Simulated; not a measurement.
# LuVO4 (I4_1/amd): V_O-H, q = +2

Wanted: the geometry of V_O-H at charge +2 in LuVO4 (I4_1/amd), and the states that it brings. We take a cell of 24 host atoms with 1 O taken out and 1 H put in.

Method: plane-wave PAW DFT, r2SCAN; relaxation and single points of a defect supercell at fixed charge in a uniform background.

## (1) Starting point

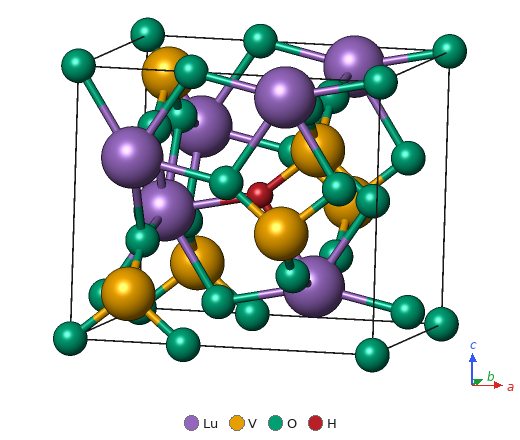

The cell as given, slightly off an axis (lutetium purple, vanadium orange, oxygen teal, hydrogen red). Bonds to atoms that aren't drawn are left out. Some periodic images of atoms are drawn too.

The cell holds 24 atoms: 4 Lu, 4 V, 15 O and 1 H. Cell: a = 7.015 Å, b = 7.015 Å, c = 6.215 Å, α = 90.0°, β = 90.0°, γ = 90.0°. It derives from LuVO4 (space group I4_1/amd). Nearest the centre at fractional (0.813, 0.500, 0.575): H24 at 0.00 Å, V7 at 1.70 Å, Lu4 at 2.25 Å, Lu1 at 2.41 Å, O9 at 2.62 Å, O21 at 2.64 Å, O22 at 2.86 Å, O16 at 2.86 Å. The cell carries charge +2.

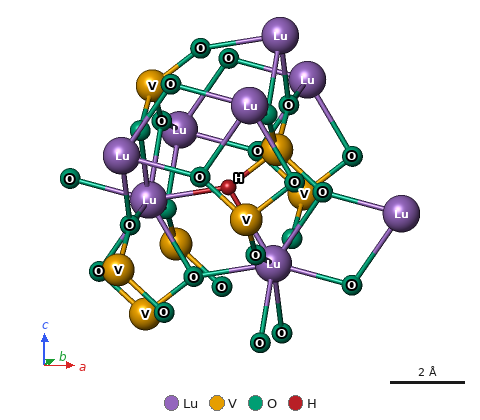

The atoms within 5 Å of the centre.

The host's dielectric constants go in as inputs: (4.18, 4.18, 5.02) for the electrons alone, (10.08, 10.08, 17.57) with the ions, computed on the host (DFPT, PBEsol, on the r2SCAN cell), and a cell off the functional's own equilibrium shifts the ionic part.

The cell's shortest repeat is 6.2 Å.

The run is spin-polarised, with the moment locked to 1 μB.

## (2) Geometry, r2SCAN

Random displacements of about 0.05 Å break the site symmetry at the start, so that the relaxation can reach a distorted minimum if there is one. Forces are taken at one point at (¼, ¼, ¼). The cell holds 2 electrons fewer than the neutral one, with a uniform background that keeps it neutral on the whole. The electron count is odd, so at least one spin is unpaired; this run locks the moment at 1 μB.

File qp2_M1.relax/input.yaml:

```yaml
crystal:
  lattice:
    - [7.01514577, 0.0, 0.0]
    - [0.0, 7.01514577, 0.0]
    - [0.0, 0.0, 6.21476137]
  atoms:
    - { symbol: Lu, position: [0.0, 0.5, 0.25] }
    - { symbol: Lu, position: [0.5, 0.0, 0.75] }
    - { symbol: Lu, position: [0.0, 0.0, 0.0] }
    - { symbol: Lu, position: [0.5, 0.5, 0.5] }
    - { symbol: V, position: [0.0, 0.0, 0.5] }
    - { symbol: V, position: [0.5, 0.5, 0.0] }
    - { symbol: V, position: [0.0, 0.5, 0.75] }
    - { symbol: V, position: [0.5, 0.0, 0.25] }
    - { symbol: O, position: [0.1868775, 0.5, 0.57466726] }
    - { symbol: O, position: [0.6868775, 0.0, 0.07466726] }
    - { symbol: O, position: [0.0, 0.8131225, 0.32466726] }
    - { symbol: O, position: [0.5, 0.3131225, 0.82466726] }
    - { symbol: O, position: [0.0, 0.1868775, 0.32466726] }
    - { symbol: O, position: [0.5, 0.6868775, 0.82466726] }
    - { symbol: O, position: [0.3131225, 0.0, 0.07466726] }
    - { symbol: O, position: [0.8131225, 0.5, 0.57466726] }
    - { symbol: O, position: [0.0, 0.6868775, 0.92533274] }
    - { symbol: O, position: [0.5, 0.1868775, 0.42533274] }
    - { symbol: O, position: [0.3131225, 0.5, 0.17533274] }
    - { symbol: O, position: [0.8131225, 0.0, 0.67533274] }
    - { symbol: O, position: [0.1868775, 0.0, 0.67533274] }
    - { symbol: O, position: [0.6868775, 0.5, 0.17533274] }
    - { symbol: O, position: [0.0, 0.3131225, 0.92533274] }
    - { symbol: O, position: [0.5, 0.8131225, 0.42533274] }
  supercell: [1, 1, 1]
  defects:
    - { vacancy: 15 }
    - { interstitial: { symbol: H, position: [0.813279, 0.5, 0.573993] } }
total_charge: 2
basis:
  ecutwfc: 500
  xc_grid: 2
hamiltonian:
  xc: r2scan
  pseudopotentials: { kind: paw, paw: { folder: soft_1 } }
kpoints:
  mp_grid: { grid: [1, 1, 1], shift: [0.25, 0.25, 0.25] }
magnetization:
  spin_polarized: true
  initial_magnetization: 1
  spin_locking: { lock_magnetization: hard }
scf:
  occupations: { method: fixed }
  max_iter: 100
output:
  forces: true
  charged_corrections:
    epsilon: [4.18, 4.18, 5.02]
    static_epsilon: [10.08, 10.08, 17.57]
    defect_position: [0.813122, 0.5, 0.574667]
relax:
  f_tol: 0.02
  max_steps: 80
  random_displacement: { amplitude: 0.05, seed: 409 }
checkpoint:
  write: "../qp2_M1.relax.run"
  compress: false
  write_wavefunctions: true
  write_every: 100000
```

Launch:

```bash
> dft run input.yaml --threads 8 --pin off --max-ram 15073MiB --backend cpu --events-out ev --progress --plain --runs-dir out
```

Numbers of over 12 decimals in the logs are rounded to 6 here.

Output:

```text
[... repeated set-up lines and file paths are left out, and long positions are rounded to six places ...]
Warning: This run holds its total moment fixed (magnetization.spin_locking.lock_magnetization: hard) and mixes its density by anderson or broyden (scf.mixing.algorithm, typed or taken by auto). [...]
Engine: dft, aarch64-unknown-linux-gnu
Pseudopotentials: kind: paw
Pseudopotential: Lu, paw, valence charge 25, recommended cutoff 500 eV (meta_gga), soft_1/Lu.paw
Pseudopotential: V, paw, valence charge 13, recommended cutoff 500 eV (meta_gga), soft_1/V.paw
Pseudopotential: O, paw, valence charge 6, recommended cutoff 500 eV (meta_gga), soft_1/O.paw
Pseudopotential: H, paw, valence charge 1, recommended cutoff 500 eV (meta_gga), soft_1/H.paw
Functional definition: r2SCAN
  parameter k0 = 0.174
  parameter k1 = 0.065
  parameter a1 = 4.9479
  exchange = r2scan_x(k0 = k0, k1 = k1, a1 = a1)
  correlation = r2scan_c
Crystal: 24 atoms, lattice volume = 305.843 Å³
Basis set: ecut = 500 eV, 7771 PW (Γ), exchange–correlation on 108×108×96 points (8 copies of the dense FFT grid, shifted against one another)
Bands: 146, of which v1, the nominal top of the filled ones, is band 121 counted from 1 (120 counted from 0)
Symmetry: 1 space group operations
k-points: 1
Non-local potential: Lu, projectors of the file, l = 0: 3, l = 1: 2, l = 2: 2, l = 3: 3
Non-local potential: V, projectors of the file, l = 0: 3, l = 1: 2, l = 2: 3, l = 3: 1
Non-local potential: O, projectors of the file, l = 0: 2, l = 1: 2, l = 2: 1
Non-local potential: H, projectors of the file, l = 0: 2, l = 1: 1
PAW form: soft (Blöchl's): semilocal exchange-correlation on the pseudo side does not see the compensation charge
PAW frozen core: Lu, regenerated for the run's functional (the file was generated under x = pbe(κ = 0.804, μ = 0.219515), c = pbe(β = 0.066725))
PAW frozen core: V, regenerated for the run's functional (the file was generated under x = pbe(κ = 0.804, μ = 0.219515), c = pbe(β = 0.066725))
PAW frozen core: O, regenerated for the run's functional (the file was generated under x = pbe(κ = 0.804, μ = 0.219515), c = pbe(β = 0.066725))
PAW one-centre angular grid: Lu, 974 points (default); XC on 160 Gauss nodes
PAW one-centre angular grid: V, 590 points (default); XC on 160 Gauss nodes
PAW one-centre angular grid: O, 302 points (default); XC on 160 Gauss nodes
PAW one-centre angular grid: H, 302 points (default); XC on 160 Gauss nodes
Initial density: superposition of atomic densities (chi_scale 0.1, normalization cell, long waves kept (reshape's long-wave potential 0.14 eV rms))
Starting moments: Σ|m| = 1 μB on 24 of 24 sites
Initial wavefunctions: pseudopotential atomic-orbital guess
Functional: x = r2scan, c = r2scan; τ floored in thin density (d = 2e-4 eV/Å³)
SCF iter   1: F=—  HF=-79260.952405 eV  |F-HF|=—  |Δ(HF+E_count)|=         —  Δρ=6.48e-2 (↑6.03e-2 ↓6.48e-2)  dr2=5.74e1  dr2_τ=7.24e-1  dr2_m=1.81e-1  M=1.000 μB ∫|m|=1.083 μB  β_m=1.20  ethr=3.10e-3  ⟨swp⟩=5.0  Hψ=1147  notcnv=0  defer=44
preconditioner: auto → Resta (q_TF=auto, 2.622 Å⁻¹)  ε∞=6.0  [insulator: Δε(μ)=0.309 eV  Ē_g=12.596 eV  n_scr=84 (ndim 8)  ℏωp=28.2 eV  f_vac=0.004  ε∞_Penn≈6.0]
spin=Collinear: Resta preconditioning applied to the charge; magnetization (m = ρ↑ − ρ↓) channel mixes plain (no charge-response kernel on spin).
SCF iter   2: F=—  HF=-79248.893714 eV  |F-HF|=—  |Δ(HF+E_count)|=    1.21e1  Δρ=3.86e-2 (↑3.86e-2 ↓3.83e-2)  dr2=2.29e1  dr2_τ=1.50e-1  dr2_m=4.02e-3  M=1.000 μB ∫|m|=1.296 μB  β_m=1.20  ethr=3.10e-3  ⟨swp⟩=4.0  Hψ=580  notcnv=0  defer=46  κ⁻¹=1.0e0(r=1)
SCF iter   3: F=—  HF=-79242.597093 eV  |F-HF|=—  |Δ(HF+E_count)|=    6.30e0  Δρ=1.91e-2 (↑1.69e-2 ↓1.91e-2)  dr2=5.74e0  dr2_τ=3.69e-2  dr2_m=4.40e-2  M=1.000 μB ∫|m|=1.432 μB  β_m=1.20  ethr=3.10e-3  ⟨swp⟩=4.0  Hψ=509  notcnv=0  defer=46  κ⁻¹=1.2e-1(r=2)
SCF iter   4: F=—  HF=-79240.842657 eV  |F-HF|=—  |Δ(HF+E_count)|=    1.75e0  Δρ=9.13e-3 (↑9.13e-3 ↓8.47e-3)  dr2=1.29e0  dr2_τ=1.14e-2  dr2_m=5.70e-3  M=1.000 μB ∫|m|=1.483 μB  β_m=1.20  ethr=2.38e-3  ⟨swp⟩=2.0  Hψ=565  notcnv=0  defer=46  κ⁻¹=3.9e-2(r=3)
SCF iter   5: F=—  HF=-79241.049106 eV  |F-HF|=—  |Δ(HF+E_count)|=   2.06e-1  Δρ=1.09e-2 (↑7.60e-3 ↓1.09e-2)  dr2=6.93e-1  dr2_τ=1.34e-2  dr2_m=4.46e-2  M=1.000 μB ∫|m|=1.500 μB  β_m=1.20  ethr=5.37e-4  ⟨swp⟩=2.5  Hψ=563  notcnv=0  defer=46  κ⁻¹=7.6e-3(r=4)
SCF iter   6: F=—  HF=-79241.123985 eV  |F-HF|=—  |Δ(HF+E_count)|=   7.49e-2  Δρ=6.61e-3 (↑6.32e-3 ↓6.61e-3)  dr2=4.10e-1  dr2_τ=5.02e-3  dr2_m=1.18e-3  M=1.000 μB ∫|m|=1.491 μB  β_m=1.20  ethr=2.88e-4  ⟨swp⟩=2.0  Hψ=263  notcnv=0  defer=46  κ⁻¹=2.3e-3(r=5)
SCF iter   7: F=—  HF=-79241.306294 eV  |F-HF|=—  |Δ(HF+E_count)|=   1.82e-1  Δρ=6.25e-3 (↑4.04e-3 ↓6.25e-3)  dr2=2.23e-1  dr2_τ=4.37e-3  dr2_m=1.09e-2  M=1.000 μB ∫|m|=1.495 μB  β_m=1.20  ethr=1.70e-4  ⟨swp⟩=2.5  Hψ=492  notcnv=0  defer=47  κ⁻¹=3.3e-4(r=6)
SCF iter   8: F=—  HF=-79241.270257 eV  |F-HF|=—  |Δ(HF+E_count)|=   3.60e-2  Δρ=1.63e-3 (↑1.63e-3 ↓1.63e-3)  dr2=2.67e-2  dr2_τ=4.67e-4  dr2_m=1.05e-3  M=1.000 μB ∫|m|=1.485 μB  β_m=1.20  ethr=9.27e-5  ⟨swp⟩=2.5  Hψ=446  notcnv=0  defer=47  κ⁻¹=3.3e-4(r=7)
SCF iter   9: F=—  HF=-79241.258857 eV  |F-HF|=—  |Δ(HF+E_count)|=   1.14e-2  Δρ=1.13e-3 (↑8.61e-4 ↓1.13e-3)  dr2=8.74e-3  dr2_τ=2.48e-4  dr2_m=3.94e-4  M=1.000 μB ∫|m|=1.489 μB  β_m=1.20  ethr=1.11e-5  ⟨swp⟩=3.5  Hψ=504  notcnv=0  defer=47  κ⁻¹=3.0e-4(r=8)
SCF iter  10: F=—  HF=-79241.264711 eV  |F-HF|=—  |Δ(HF+E_count)|=   5.85e-3  Δρ=9.81e-4 (↑7.46e-4 ↓9.81e-4)  dr2=5.46e-3  dr2_τ=1.66e-4  dr2_m=1.62e-4  M=1.000 μB ∫|m|=1.488 μB  β_m=1.20  ethr=3.62e-6  ⟨swp⟩=2.0  Hψ=491  notcnv=0  defer=47  κ⁻¹=2.3e-4(r=8)
SCF iter  11: F=—  HF=-79241.271477 eV  |F-HF|=—  |Δ(HF+E_count)|=   6.77e-3  Δρ=5.24e-4 (↑4.71e-4 ↓5.24e-4)  dr2=1.50e-3  dr2_τ=4.46e-5  dr2_m=2.97e-5  M=1.000 μB ∫|m|=1.490 μB  β_m=1.20  ethr=2.26e-6  ⟨swp⟩=2.0  Hψ=491  notcnv=0  defer=47  κ⁻¹=1.0e-4(r=8)
SCF iter  12: F=—  HF=-79241.273795 eV  |F-HF|=—  |Δ(HF+E_count)|=   2.32e-3  Δρ=4.05e-4 (↑3.68e-4 ↓4.05e-4)  dr2=8.81e-4  dr2_τ=2.11e-5  dr2_m=6.65e-6  M=1.000 μB ∫|m|=1.490 μB  β_m=1.20  ethr=6.21e-7  ⟨swp⟩=2.0  Hψ=480  notcnv=0  defer=47  κ⁻¹=1.5e-4(r=8)
SCF iter  13: F=—  HF=-79241.275066 eV  |F-HF|=—  |Δ(HF+E_count)|=   1.27e-3  Δρ=2.55e-4 (↑2.04e-4 ↓2.55e-4)  dr2=3.17e-4  dr2_τ=6.46e-6  dr2_m=1.34e-5  M=1.000 μB ∫|m|=1.490 μB  β_m=1.20  ethr=3.66e-7  ⟨swp⟩=2.0  Hψ=480  notcnv=0  defer=47  κ⁻¹=9.7e-5(r=8)
[...]
SCF iter   4: F=—  HF=-79241.882424 eV  |F-HF|=—  |Δ(HF+E_count)|=   1.25e-8  Δρ=1.77e-6 (↑1.77e-6 ↓1.64e-6)  dr2=3.49e-8  dr2_τ=3.59e-10  dr2_m=9.57e-10  M=1.000 μB ∫|m|=1.498 μB  β_m=1.20  ethr=4.15e-11  ⟨swp⟩=4.0  Hψ=1015  notcnv=0  κ⁻¹=4.6e-2(r=3)
SCF iter   5: F=—  HF=-79241.882424 eV  |F-HF|=—  |Δ(HF+E_count)|=   6.58e-9  Δρ=1.51e-6 (↑1.09e-6 ↓1.51e-6)  dr2=9.02e-9  dr2_τ=2.77e-10  dr2_m=9.26e-10  M=1.000 μB ∫|m|=1.498 μB  β_m=1.20  ethr=1.45e-11  ⟨swp⟩=4.0  Hψ=1007  notcnv=0  κ⁻¹=2.3e-2(r=4)
SCF iter   6: F=-79241.882424 eV  HF=-79241.882424 eV  |F-HF|=1.04e-8  |Δ(HF+E_count)|=   3.59e-9  Δρ=1.06e-6 (↑1.06e-6 ↓1.06e-6)  dr2=4.90e-9  dr2_τ=1.22e-10  dr2_m=4.70e-12  M=1.000 μB ∫|m|=1.498 μB  ethr=3.74e-12  ⟨swp⟩=3.5  Hψ=741  notcnv=0
SCF 8 converged in 6 iterations: F = -79241.882424 eV  dr2 = 4.90e-9
relax step   8: F+E_penalty+E_count = -79241.88242403 eV  Δ(F+E_penalty+E_count) = -7.838e-8 eV  max|allowed force component| = 7.628e-3 eV/Å  Δτ_max = 0.0000 Å  (6 SCF iters, accepted)
NSCF: frozen V_eff on 1 k-points
the band table was solved once a step of the walk had ended and its energy, with any forces and stress, was formed, with the checks that follow a solve (1365 applications of the Hamiltonian). They found nothing against the state; [...]
iter 1 solved again at ethr=2.03e-12 eV; its pass at ethr=3.10e-3 eV (dr2=4.89e-9 eV) is discarded
SCF iter   1: F=—  HF=-79241.882424 eV  |F-HF|=—  |Δ(HF+E_count)|=         —  Δρ=1.06e-6 (↑1.06e-6 ↓1.06e-6)  dr2=4.90e-9  dr2_τ=1.22e-10  dr2_m=4.69e-12  M=1.000 μB ∫|m|=1.498 μB  β_m=1.20  ethr=2.03e-12  ⟨swp⟩=2.0  Hψ=952  notcnv=0
SCF iter   2: F=-79241.882424 eV  HF=-79241.882424 eV  |F-HF|=6.13e-9  |Δ(HF+E_count)|=   5.95e-9  Δρ=1.00e-6 (↑1.00e-6 ↓1.00e-6)  dr2=4.36e-9  dr2_τ=8.59e-11  dr2_m=1.62e-12  M=1.000 μB ∫|m|=1.498 μB  ethr=2.03e-12  ⟨swp⟩=4.0  Hψ=791  notcnv=0
SCF 9 converged in 2 iterations: F = -79241.882424 eV  dr2 = 4.36e-9
NSCF: frozen V_eff on 1 k-points
the band table was solved once a step of the walk had ended and its energy, with any forces and stress, was formed, with the checks that follow a solve (1053 applications of the Hamiltonian). They found nothing against the state; [...]
SCF converged after 2 iterations
Stability not checked: this state was not tested for a lower state beside it, because the mixer in use, unlike msr1, does not test its closes by its own steps (another_mixer; see scf.mixing.algorithm and scf.lower_state_search)
Magnetization: 1.0000 μB (121.0000 up, 120.0000 down)
Absolute magnetization: 1.5034 μB (∫|ρ↑−ρ↓|, with the PAW one-centre terms)
Spin contamination: 0.0095 ħ² per cell (⟨S²⟩ above its minimum at these occupations)
Per-site moments (μB) at R_I (Å): [(0.00643426, 0.912749), (0.006294, 0.927259), (0.00401093, 0.924771), [... 21 left out ...]
Free energy (F): -79241.882424 eV
Harris-Foulkes:  -79241.882424 eV  (|F-HF|=6.13e-9)
Internal energy: -79241.882424 eV  (E = F + TS)
E sigma→0 (E₀):  -79241.882424 eV
Fermi energy:    7.102729 (↑ 6.950621, ↓ 7.102729) eV
--- Per-component energies (eV) ---
  E_band       = -1543.433236
  E_kinetic    = 5377.616373
  E_local      = -40925.433704  (includes V_loc(G=0)·N_el)
  E_nonlocal   = 3766.471593
  E_hartree    = 16857.192378
  E_xc         = -2326.449793
  E_vxc        = -3319.731415  (∫ρ·V_xc dr)
  E_paw        = -36695.127943  (= ΣΔE_a)
  E_vpaw       = -366.230301  (= ΣTr[D̂ρ^β])
  E_aug_tail   = 0.006636  (compensation charges beyond the density's cutoff)
  E_vtau       = 209.483197  (kinetic-family band-sum trace: ∫τ·v_τ [+ j·A + Jᵃ·Aᵃ] dr)
  E_ewald      = -25297.308145
  E_core_change = 1.150182  (= ΣΔE_core)
  E_smearing   = -0.000000  (= −TS)
  E_closure    = -0.000000  (closes the sum)
  E_deformation_potential = 35.029967  (in the stress; not in F)
  Σ components = -79241.882424   (vs F -79241.882424, Δ=0.00e0)
--- Forces (eV/Å), atoms counted from 1 ---
  atom   1  Lu    -0.00133911    -0.00070547     0.00200888
  atom   2  Lu    -0.00066641     0.00030048     0.00056187
  atom   3  Lu    -0.00264267    -0.00032516     0.00282102
  atom   4  Lu     0.00026177    -0.00169940    -0.00307553
  atom   5  V      0.00539820    -0.00060529    -0.00463115
  atom   6  V     -0.00753800     0.00345926    -0.00140733
  atom   7  V      0.00729042     0.00298376    -0.00048067
  atom   8  V     -0.00077025    -0.00517861     0.00251148
  atom   9  O      0.00057442     0.00392047    -0.00050969
  atom  10  O     -0.00443425     0.00046589    -0.00047162
  atom  11  O     -0.00143413    -0.00329731    -0.00320317
  atom  12  O      0.00099508     0.00065998     0.00256127
  atom  13  O     -0.00016070     0.00253076     0.00232117
  atom  14  O      0.00046842    -0.00292025     0.00264393
  atom  15  O      0.00188213     0.00061464    -0.00126105
  atom  16  O     -0.00276803     0.00071974    -0.00161218
  atom  17  O     -0.00098321    -0.00057214     0.00128106
  atom  18  O      0.00171299    -0.00042514    -0.00641407
  atom  19  O      0.00332645     0.00090544     0.00012186
  atom  20  O     -0.00154781     0.00057211    -0.00131153
  atom  21  O      0.00609761    -0.00053286     0.00669816
  atom  22  O     -0.00010854    -0.00120071     0.00137368
  atom  23  O     -0.00142385     0.00208909    -0.00178422
  atom  24  H      0.00018318    -0.00166492     0.00167900
  max |Σ_I F_I| component: 2.37e-3 eV/Å
--- Charged-cell corrections in eV (Makov–Payne, q = +2.000 e, ε = [10.080, 10.080, 17.570]) ---
  F (periodic)     = -79241.882424  (uncorrected; the corrections below are reported, never added to it)
  E_corr1          = +0.944473  (monopole, q²α_M/2ε̄L, of the cell on which ε is isotropic)
  F Makov-Payne    = -79240.937951  (F + E_corr1; no measured alignment; for a localised charge, not one spread in a band: unchecked)
  no potential alignment in this run, which stands beside a crystal: run the host's input off dft write-host-input, and read the two finished runs by dft place-levels (neither reads a slab, a wire or a sheet, whose cell leaves a vacuum)
--- Band table (eV) ---
  k-point 0 ↑: bands = ["-59.0630", "-58.7803", "-58.7254", "-58.7225", [... 138 left out ...] "15.3754", "15.5309", "15.7865", "15.8461"]
  k-point 0 ↓: bands = ["-59.0680", "-58.8304", "-58.8283", "-58.8101", [... 138 left out ...] "15.3949", "15.5578", "15.8209", "15.8843"]
--- Relaxed structure (8 steps of the walk, 8 accepted, 0 SCFs on fresh bases) ---
  F+E_penalty+E_count = -79241.88242403 eV   max|allowed force component| = 7.628e-3 eV/Å
  atoms:
    - { symbol: Lu, position: [0.008881, 0.497732, 0.236001] }
    - { symbol: Lu, position: [0.498730, 6.466782088527961e-5, 0.753742] }
    - { symbol: Lu, position: [-0.001111, -0.002602, -0.001224] }
    - { symbol: Lu, position: [0.490550, 0.500612, 0.505015] }
    - { symbol: V, position: [-0.002422, -0.002149, 0.496697] }
    - { symbol: V, position: [0.513037, 0.499538, 0.007973] }
    - { symbol: V, position: [0.002717, 0.497945, 0.750388] }
    - { symbol: V, position: [0.496754, -0.000212, 0.253645] }
    - { symbol: O, position: [0.178758, 0.499373, 0.568394] }
    - { symbol: O, position: [0.686199, 0.001497, 0.081434] }
    - { symbol: O, position: [-0.003906, 0.809171, 0.321706] }
    - { symbol: O, position: [0.514120, 0.315955, 0.827824] }
    - { symbol: O, position: [-0.002133, 0.187565, 0.323218] }
    - { symbol: O, position: [0.515766, 0.685633, 0.831125] }
    - { symbol: O, position: [0.311269, 0.000637, 0.074807] }
    - { symbol: O, position: [-0.001350, 0.683333, 0.918033] }
    - { symbol: O, position: [0.496035, 0.187513, 0.430481] }
    - { symbol: O, position: [0.319226, 0.498687, 0.172391] }
    - { symbol: O, position: [0.810897, -0.003219, 0.672187] }
    - { symbol: O, position: [0.185092, -0.003341, 0.672252] }
    - { symbol: O, position: [0.692533, 0.498798, 0.200065] }
    - { symbol: O, position: [-0.001827, 0.312261, 0.917047] }
    - { symbol: O, position: [0.495561, 0.812216, 0.427750] }
    - { symbol: H, position: [0.817356, 0.499810, 0.581178] }
```

Wall time 55 s (8 threads of Arm Neoverse V1, shared host); peak memory 1.1 GiB; 6.9 min of CPU time.

(Continued in part 2 of 2.)

[Logs are printed without paths, hosts, clocks, repeated set-up lines and the standing remarks that a program may print on its own settings, such as how far it seeks lower states.]

[Hosts, paths, dates, database ids (printed as entryN), source tags and the programs' standing remarks are cut or masked in the printed files.]

[A defect's name tells the site on which it was built; relaxed atoms can leave that site.]

[For some hosts the program warned that the k-mesh of the response run may be too coarse for force constants and the static dielectric constant; such warnings are not shown here.]
